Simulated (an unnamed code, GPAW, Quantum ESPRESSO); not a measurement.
# Monolayer T-SnO2: surface electronic structure, part 6 of 8

How far below the vacuum do the levels of monolayer T-SnO2 lie, and where along the normal do they sit? Spin–orbit coupling is left out of the bands unless a step names it.

unnamed code, Quantum ESPRESSO 7.5 and GPAW 26.7.0; DFT, LDA, plane-wave PAW, default files, scalar-relativistic (the session's first sound run).

So far. Step 4 (Bands by layer): The largest force component on a free atom is 0.017 eV/Å, so the atoms are at rest for these settings too.

**9. GPAW, plane waves**

This step: DFT, LDA, PAW datasets of GPAW, plane waves, scalar-relativistic (GPAW 26.7.0).

GPAW, with its own PAW datasets and plane waves, is a further check on the main run's cell.

run.py reads:

```python
import json
import numpy as np
from ase import Atoms
from ase.parallel import paropen
from gpaw import GPAW, PW, FermiDirac, Mixer, MixerDif, setup_paths

atoms = Atoms(['O', 'Sn', 'O'],
              cell=[[3.230576, -0.0, 0.0], [-1.615288, 2.797761, 0.0], [0.0, 0.0, 17.031604]],
              scaled_positions=[[0.333333, 0.666667, 0.55638], [-0.0, -0.0, 0.5], [0.666667, 0.333333, 0.44362]],
              pbc=(True, True, True))
params = dict(mode=PW(500),
              xc='LDA',
              kpts={'size': (12, 12, 1), 'gamma': True},
              occupations=FermiDirac(0.02),
              nbands=-8,
              maxiter=200,
              txt='gs.txt',
              mixer=Mixer(0.05, 8, 80))
atoms.calc = calc = GPAW(**params)
atoms.get_potential_energy()
ef = calc.get_fermi_level()
nk, ns = len(calc.get_ibz_k_points()), calc.get_number_of_spins()
out = dict(free=atoms.get_potential_energy(force_consistent=True), ef=ef, nel=calc.get_number_of_electrons(), cell=atoms.cell[:], frac=atoms.get_scaled_positions(wrap=False),
           eig=[[calc.get_eigenvalues(k, s) for k in range(nk)] for s in range(ns)], forces=atoms.get_forces(apply_constraint=False))
out['v'] = calc.get_electrostatic_potential().mean(axis=(0, 1))
out['site_potential'] = calc.get_atomic_electrostatic_potentials()
dos = calc.dos(shift_fermi_level=False)
e = ef + np.arange(-30, 12, 0.05)
out['e'], out['dos'] = e - ef, dos.raw_dos(e, width=0.12)
kpts = [[0.333333, 0.333333, 0.0], [0.316667, 0.316667, 0.0], [0.3, 0.3, 0.0], [0.283333, 0.283333, 0.0], ..., [0.35, 0.3, 0.0]]  # list cut here
bands = calc.fixed_density(kpts=kpts, symmetry='off', txt='bands.txt', convergence={'bands': -2})
out['band_e'] = [[bands.get_eigenvalues(k, s) for k in range(len(kpts))] for s in range(ns)]
bands.write('bands.gpw', mode='all')
with paropen('out.json', 'w') as f:
    json.dump(out, f, default=lambda a: a.tolist())
```

On the command line:

```bash
$ OMP_NUM_THREADS=1 mpirun -n 8 gpaw python run.py > run.log
```

Numbers of over 12 decimals in the logs are rounded to 6 here.

Log:

```text
__  _  _
 | _ |_)|_||  |
 |__||  | ||/\| - 26.7.0

units:  Angstrom and eV
cores:  8
OpenMP: True

Versions:

Paths:

Git-hashes:

OMP_NUM_THREADS: 1

Environment variables:
  GPAW_CPUPY:          False
  GPAW_DEBUG:          False
  GPAW_MPI_BACKEND:    cgpaw
  GPAW_MPI_OPTIONS:    None
  GPAW_NO_C_EXTENSION: False
  GPAW_NO_GPU_MPI:     False
  GPAW_TRACE:          False
  GPAW_USE_GPUS:       False

Input parameters:
  mode=PW(ecut=500.0),
  kpts=MonkhorstPack(size=(12, 12, 1), gamma=True),
  maxiter=200,
  mixer=Pulay(name='pulay', nmaxold=8, beta=0.05, weight=80, sigma=0.015, g_ss=None),
  nbands=-8,
  occupations=Occupations(name='fermi-dirac', width=0.02, fixmagmom=False),
  xc=XC(name='LDA')

Diagonalizing LCAO Hamiltonian
Converting LCAO to pw mode

         O

       Sn
            O

Atoms  # Å, Bohr magnetons
|   | symbol |         x |        y |        z |    initial magnetic moments |
|---|--------|-----------|----------|----------|-----------------------------|
| 0 |      O | -0.000002 | 1.865175 | 9.476044 | ( 0.0000,  0.0000,  0.0000) |
| 1 |     Sn |  0.000000 | 0.000000 | 8.515802 | ( 0.0000,  0.0000,  0.0000) |
| 2 |      O |  1.615290 | 0.932586 | 7.555560 | ( 0.0000,  0.0000,  0.0000) |

Unit cell  # Å
| periodic |         x |         y |         z |   lengths |     angles |
|----------|-----------|-----------|-----------|-----------|------------|
|      yes |  3.230576 | -0.000000 |  0.000000 |  3.230576 |  90.000000 |
|      yes | -1.615288 |  2.797761 |  0.000000 |  3.230576 |  90.000000 |
|      yes |  0.000000 |  0.000000 | 17.031604 | 17.031604 | 119.999999 |

Number of symmetries: 2
Symmetry operations  # r_c * U_cc + t_c -> r_c
|   | kind |            matrix            |
|---|------|------------------------------|
| 0 |  E   |  1, 0, 0,  0, 1, 0,  0, 0, 1 |
| 1 |  i   | -1, 0, 0,  0,-1, 0,  0, 0,-1 |

BZ-sampling:
  Number of BZ points: 144
  Number of IBZ points: 74

  Monkhorst-Pack size: [12, 12, 1]
  Monkhorst-Pack shift: [0.041667, 0.041667, 0.0]

K-points  # in reciprocal-cell coordinates
|     |                                coordinates |     weight |
|-----|--------------------------------------------|------------|
|   0 | ( -0.00000000,  -0.00000000,   0.00000000) | 0.00694444 |
|   1 | ( -0.00000000,   0.08333333,   0.00000000) | 0.01388889 |
|   2 | ( -0.00000000,   0.16666667,   0.00000000) | 0.01388889 |
|   3 | ( -0.00000000,   0.25000000,   0.00000000) | 0.01388889 |
|   4 | ( -0.00000000,   0.33333333,   0.00000000) | 0.01388889 |
|   5 | ( -0.00000000,   0.41666667,   0.00000000) | 0.01388889 |
|   6 | ( -0.00000000,   0.50000000,   0.00000000) | 0.00694444 |
|   7 | (  0.08333333,  -0.41666667,   0.00000000) | 0.01388889 |
|   8 | (  0.08333333,  -0.33333333,   0.00000000) | 0.01388889 |
|   9 | (  0.08333333,  -0.25000000,   0.00000000) | 0.01388889 |
| ... |                                            |            |
|  73 | (  0.50000000,   0.50000000,   0.00000000) | 0.00694444 |

Plane wave coefficients: 3930
Cutoff: 500.0 eV

Spin-components: 1 (collinear spins)
Bands:           21
Projectors:      16
Spin-degeneracy: 2
Datatype:        complex128

  Storage: CPU
  Wave functions: 96_596_640 bytes (12_074_580 per core)
  Projectors: 105_796_320 bytes (13_224_540 per core)

Parallelization:
  kpt:    8
  domain: 1
  band:   1

Density:
  Valence electrons: 26.0
  Components: 1
  Grid points: [18 18 90]
  Charge: 0.0  # |e|

Potential:
  Grid points: [18 18 90]

species:
  O:
    name:    Oxygen
    Z:       8.0
    valence: 6
    core:    2
    charge:  0.0  # [|e|]
    file:    O.LDA.gz
    compensation charges:
      type: gauss
      rc: 0.21  # [Å]
      lmax: 2
    cutoffs:
      filter: 1.17  # [Å]
      core: 0.83  # [Å]
    projectors
    | kind |    occ | energy [eV] | rcut [Å] |
    |------|--------|-------------|----------|
    |   2s |  2.000 |     -23.752 |    0.688 |
    |   2p |  4.000 |      -9.195 |    0.598 |
    |    s |        |       3.459 |    0.688 |
    |    p |        |      18.016 |    0.598 |
    |    d |        |       0.000 |    0.619 |

    Using partial waves for O as LCAO basis

  Sn:
    name:    Tin
    Z:       50.0
    valence: 14
    core:    36
    charge:  0.0  # [|e|]
    file:    Sn.LDA.gz
    compensation charges:
      type: gauss
      rc: 0.38  # [Å]
      lmax: 2
    cutoffs:
      filter: 2.23  # [Å]
      core: 2.35  # [Å]
    projectors
    | kind |    occ | energy [eV] | rcut [Å] |
    |------|--------|-------------|----------|
    |   5s |  2.000 |     -10.799 |    1.201 |
    |   5p |  2.000 |      -3.869 |    1.270 |
    |   4d | 10.000 |     -25.910 |    1.185 |
    |    s |        |      16.413 |    1.201 |
    |    p |        |      23.342 |    1.270 |
    |    d |        |       1.302 |    1.185 |

    Using partial waves for Sn as LCAO basis

Reference energy: -171921.402948  # eV

eigensolver:
  PPCG
  Converge bands: occupied
  niter=2

density mixing:
  Pulay-Mixer
  Linear mixing parameters: 0.05
  Old densities: 8
  Fourier metric: weight=80, sigma=0.015

occupation numbers:
  Fermi-Dirac:
    width: 0.0200  # eV

poisson solver:
  ecut: 4000.0  # eV

xc functional:
  name: None

convergence criteria:
- Maximum [total energy] change in last 3 cyles: 0.0005 eV / valence electron
- Maximum integral of absolute [dens]ity change: 0.0001 electrons / valence electron
- Maximum integral of absolute [eigenst]ate change: 4e-08 eV^2 / valence electron
maximum number of iterations: 200

SCF iterations
|iter     |      energy | eigst |  dens |
|---------|-------------|-------|-------|
|iter:   1|  -23.010808 | +0.22 |       |
|iter:   2|  -22.293998 | -1.46 | -0.90 |
|iter:   3|  -20.417319 | -0.81 | -0.95 |
|iter:   4|  -20.383090 | -2.14 | -1.36 |
|iter:   5|  -20.320889 | -2.50 | -1.50 |
|iter:   6|  -20.321913 | -3.63 | -2.50 |
|iter:   7|  -20.320823c| -4.37 | -2.55 |
|iter:   8|  -20.320872c| -4.81 | -2.99 |
|iter:   9|  -20.320825c| -5.24 | -3.32 |
|iter:  10|  -20.320821c| -6.31 | -3.75 |
|iter:  11|  -20.320821c| -7.30 | -4.04c|
|iter:  12|  -20.320821c| -8.18c| -4.66c|

Converged in 12 steps
Energy contributions relative to reference atoms: (reference = -171921.402948)

Energy contributions:
  Kinetic:          22.827413
  Coulomb:         -19.563663
  Zero:             -0.289953
  External:          0.000000
  Xc:              -23.294617
  Entropy:          -0.000000
  Spinorbit:         0.000000
  ----------------------------
  Free energy:     -20.320821
  Extrapolated:    -20.320821

dipole moment: (-5.341006, -9.250894, 0.000014)  # |e|*Ang

Fermi level: -4.799
Eigenvalues  # (at kpt = [-0.000, -0.000, 0.000])
| band index |      eig [eV] | occ [0-2] |
|------------|---------------|-----------|
|          0 |       -25.114 |     2.000 |
|        ... |               |           |
|          5 |       -23.001 |     2.000 |
|          6 |       -21.121 |     2.000 |
|          7 |        -8.604 |     2.000 |
|          8 |        -6.628 |     2.000 |
|          9 |        -6.628 |     2.000 |
|         10 |        -6.134 |     2.000 |
|         11 |        -6.134 |     2.000 |
|         12 |        -5.995 |     2.000 |
|         13 |        -2.755 |     0.000 |
|         14 |         0.383 |     0.000 |
|         15 |         2.842 |     0.000 |
|         16 |         3.035 |     0.000 |
|         17 |         3.802 |     0.000 |
|         18 |         4.957 |     0.000 |
|         19 |         5.786 |     0.000 |
|         20 |         5.786 |     0.000 |

Gap: 2.518 eV
Transition (v -> c):
  (s=0, k=42, n=12, [0.25, 0.50, 0.00]) -> (s=0, k=0, n=13, [-0.00, -0.00, 0.00])
Direct/indirect transitions are different
Direct gap: 3.240 eV
Transition at: (s=0, k=0, n=12, [-0.00, -0.00, 0.00])

Forces  # eV/Ang
|        x |        y |        z |
|----------|----------|----------|
|  0.00003 | -0.00001 | -0.16830 |  # O    0
|  0.00000 |  0.00000 |  0.00000 |  # Sn   1
| -0.00003 |  0.00001 |  0.16830 |  # O    2

```

This step gave:

* free energy: -20.32 eV
* Fermi energy: -4.799 eV
* gap on the k-mesh: 2.518 eV
* ionisation potential, upper face: 8.467 eV
* upper vacuum level less the lowest empty level (Kohn–Sham affinity): 5.949 eV
* ionisation potential, lower face: 8.467 eV

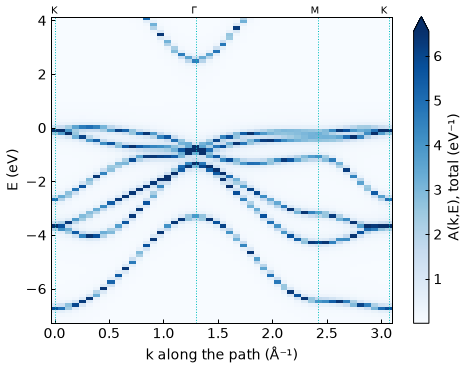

A(k,E), total over k along the path and E. Zero: valence-band maximum.

Peaks of A(k,E) at the labelled points: for each region the eleven nearest the zero at most, each over 6 % of that point's highest, and the highest may be left out; weight and spread sum the levels within three half widths or 0.3 eV, so near peaks share levels. Peaks of the spectral function, the first 40 of 45 rows:

```csv
point,weight on,E (eV),A (1/eV),weight near the peak,rms spread of levels (eV)
K,total,-6.73,6.239,1,0
K,total,-3.67,12.57,2,0
K,total,-2.65,6.366,1,0
K,total,-0.13,12.5,2,0
K,top,-6.73,0.124,0.02,0
K,top,-3.67,0.636,0.101,0
K,top,-2.65,0.283,0.044,0
K,top,-0.13,1.272,0.204,0
K,middle,-6.73,2.481,0.398,0
K,middle,-3.67,3.385,0.539,0
K,middle,-2.65,0.675,0.105,0
K,middle,-0.13,2.567,0.411,0
Γ,total,-3.33,6.296,1,0
Γ,total,-1.35,12.48,2,0
Γ,total,-0.87,13.44,3,0.065
Γ,total,-0.73,7.958,3,0.065
Γ,total,2.51,6.349,1,0
Γ,top,-3.33,0.503,0.08,0
Γ,top,-1.35,0.258,0.041,0
Γ,top,-0.85,0.363,0.165,0.061
Γ,top,-0.73,0.806,0.165,0.061
Γ,top,2.51,0.561,0.088,0
Γ,middle,-3.33,2.32,0.369,0
Γ,middle,-1.35,2.435,0.39,0
Γ,middle,-0.87,2.434,0.682,0.069
Γ,middle,-0.73,2.423,0.682,0.069
Γ,middle,2.51,2.35,0.37,0
M,total,-6.45,6.342,1,0
M,total,-4.29,6.376,1,0
M,total,-3.21,6.241,1,0
M,total,-1.13,6.236,1,0
M,total,-0.41,6.595,2,0.12
M,total,-0.17,6.604,2,0.12
M,top,-6.45,0.179,0.028,0
M,top,-4.29,0.329,0.052,0
M,top,-3.21,0.134,0.021,0
M,top,-1.13,0.648,0.104,0
M,top,-0.41,0.244,0.152,0.099
M,top,-0.17,0.761,0.152,0.099
M,middle,-6.45,2.276,0.359,0
```

From the valence-band maximum. Planar mean, electrostatic potential against z:

```
z (Å)  planar mean, electrostatic potential (eV)
    0                                       8.47
    2                                       8.47
    4                                       8.46
    6                                       8.36
    8                                      -10.6
   10                                       4.32
   12                                       8.46
   14                                       8.47
   16                                       8.47
```

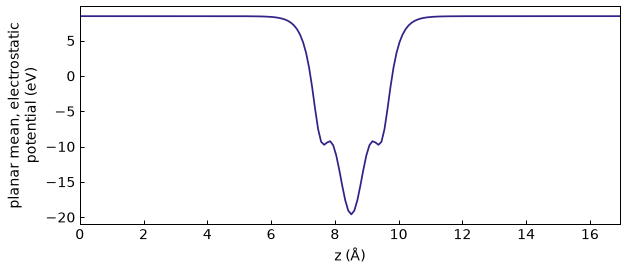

Planar mean, electrostatic potential, plotted against z.

The DOS has structure finer than the step of the table below, so its rows give means over 2 eV, whole bins alone (the curve runs from -21.7 to 7.92 eV). Peaks (eV: height): -19.4: 19.9, -14.8: 3.93, -4.0: 3.49, -1.3: 4.54, -0.1: 6.53.

DOS against E, zero at the valence-band maximum; means over each step:

| E (eV) | DOS (states/eV/cell) |
| --- | --- |
| -20 | 4.99 |
| -18 | 0.387 |
| -16 | 0.962 |
| -14 | 0.659 |
| -12 | 0 |
| -10 | 0 |
| -8 | 2.0e-5 |
| -6 | 0.754 |
| -4 | 1.53 |
| -2 | 1.68 |
| 0 | 2.03 |
| 2 | 0.0435 |
| 4 | 0.271 |
| 6 | 0.954 |

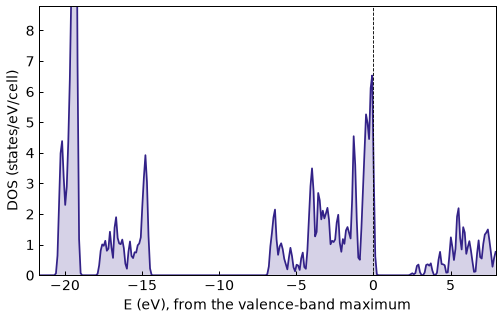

DOS against E. The peaks of deep states run off the scale.

Levels are drawn here with a half width of 0.05 eV, so heights of A(k,E) don't compare between steps with other widths.

(Part 6 of 8 ends here.)

[Logs are printed without paths, hosts, clocks, repeated set-up lines and the standing remarks that a program may print on its own settings, such as how far it seeks lower states.]

[Hosts, paths, dates, database ids (printed as entryN), source tags and the programs' standing remarks are cut or masked in the printed files.]

[Maps of the electrostatic potential energy from the unnamed code leave out the sawtooth potential of an applied field or a dipole correction, so their vacuum need not be flat; work functions include it.]
